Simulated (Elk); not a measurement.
# Absorption coefficient of SrCl₂

SrCl₂ (space group Fm3̄m, No. 225), a = 6.977 Å. The run used PBE in Elk, for independent particles, on a mesh of 10 × 10 × 10 k-points, with Lorentzian lines of 0.30 eV full width, widened afterwards by a Gaussian of 0.47 eV to dampen the ripples of the k-mesh. The curve follows from the dielectric function.

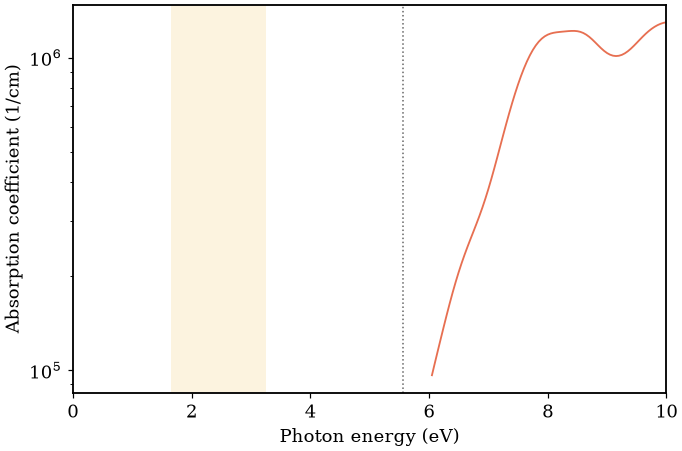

The dotted line marks the smallest vertical gap on the mesh, 5.56 eV. The absorption curve is drawn from 6.0 eV on, since nearer the gap the width of the lines shapes it. At 7.0 eV the coefficient is 380000 per cm, so the intensity falls to 1/e within 26.4 nm. Visible light is shaded. All of it lies below the calculated gap, so a perfect crystal would be colourless at this level.

Weak waves in the curves can still stem from the k-mesh. The attraction between electron and hole is left out; with a gap this wide it binds excitons that shape the first part of a measured spectrum. Local fields are left out too. PBE as a rule gives too small a gap, so direct absorption probably starts at a higher energy in the real crystal.

Measured cost of this study's runs, whether or not they are used above (Elk, PBE, LAPW, SrCl2, 3 atoms, k-mesh 10×10×10), all on 4 threads of Arm Neoverse N1, shared host:

| run | wall time |
| --- | --- |
| SCF | 17 s |
| independent-particle spectrum | 3.6 s |

Each time is that of one step. Some steps read the files of earlier runs, which need not all be listed here.
